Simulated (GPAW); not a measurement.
Two runs on InSe (R3m).

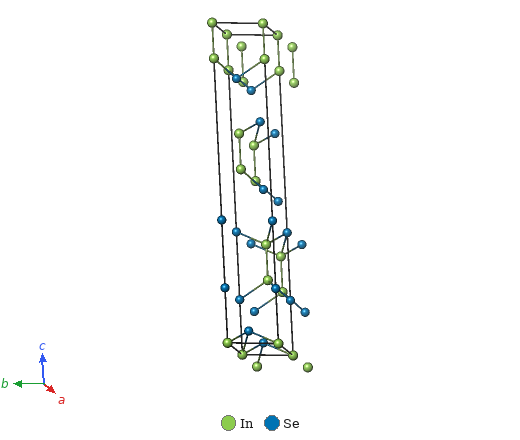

The structure (indium green, selenium blue). Bonds to atoms that aren't drawn are left out. 2×1×1 conventional cells are drawn. Some periodic images of atoms are drawn too.

The database entry behind the starting cell differs from later determinations by our own check (c about 1.5 % long), so it need not match the best structure at ambient conditions.

```xyz
4
Lattice="2.0000 1.1547 8.4400 -2.0000 1.1547 8.4400 0.0000 -2.3094 8.4400" Properties=species:S:1:pos:R:3 pbc="T T T"
In    0.0000    0.0000    0.0000
In    0.0000    0.0000    2.8206
Se    0.0000    0.0000   15.6098
Se    0.0000    0.0000   20.9675
```

The cell and positions come from the Crystallography Open Database and are kept as given unless a step says otherwise.

The first (GPAW, G0W0 on LDA, PAW, 4×4×4 mesh, 249 bands, screening to 96 eV, Godby-Needs plasmon pole) moved the gap on the mesh from 0.21 eV to 1.04 eV.

Question: What gap does the second give (GPAW, G0W0 on LDA, extrapolated in the cutoff, PAW, 4×4×4 mesh, screening to 160 eV, Godby-Needs plasmon pole)?

1.08 eV, that is +0.04 eV from the first. 

These stock PAW sets were not made for GW; the filled d or f shell of Se lies in the frozen core, which bears on start and correction.

In the G0W0, extrapolated in the cutoff run levels were corrected at 2 k points alone, so a gap called «on the mesh» is the least over those, and an edge elsewhere would be missed.

Wall times in the study that this comes from, which may hold more runs than are used here (GPAW, LDA, InSe, 4 atoms, cutoff 450 eV), all on 8 MPI ranks of AMD EPYC 9R45 (Zen 5), shared host:

| run | k-mesh | bands | screening cutoff | frequencies | wall time |
| --- | --- | --- | --- | --- | --- |
| SCF | 8×8×8 | – | – | – | 20 s |
| states at fixed density | 4×4×4 | 547 | – | – | 23 s |
| G0W0 | 4×4×4 | 249 | 96 eV | plasmon pole | 3.7 min |
| G0W0 | 4×4×4 | – | 160 eV | plasmon pole | 18 min |

Each time is that of one step. Some steps read the files of earlier runs, which need not all be listed here.

[Paths, hosts, dates, memory and timing lines, banners, echoed tables and standing remarks are left out of the program output.]

[Logs are printed without paths, hosts, clocks, repeated set-up lines and the standing remarks that a program may print on its own settings, such as how far it seeks lower states.]

[Runs of the session that timed out or met a known fault of the program may be left out.]

[Hosts, paths, dates, database ids (printed as entryN), source tags and the programs' standing remarks are cut or masked in the printed files.]
